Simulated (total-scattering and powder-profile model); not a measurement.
# A simulated diffractometer scan of CdO

Monteponite (CdO) in the cubic space group Fm3̄m, a = 4.699 Å. The scan is simulated, not measured: kinematic lines for Cu Kα₁ and Kα₂ radiation, an instrument's peak width, crystallites of 40 nm and a microstrain of 0.1 %, a background and counting noise; each point is the mean of nine steps.

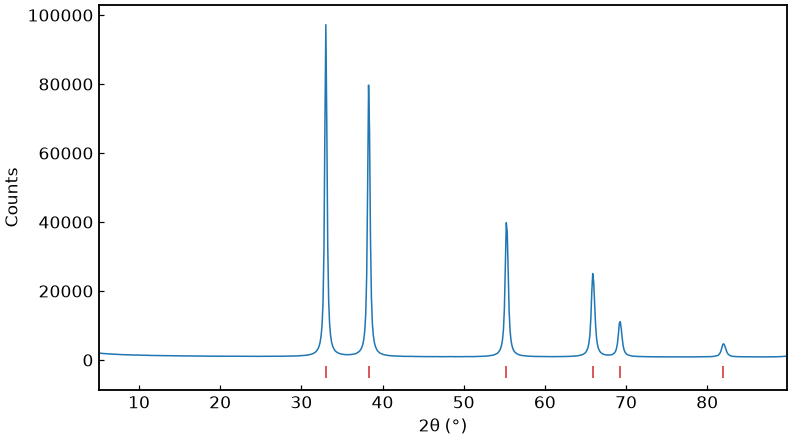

The ticks mark the lines that reach 0.4 % of the strongest; all six that reach 3 % of the strongest form maxima of their own. The highest peak, at 33.01°, is (111) with d = 2.713 Å. Kα₂ sets a second peak of half the height beside each line, 0.25° higher for (400) at 81.9°, where a line is 0.48° wide, so that the two merge.
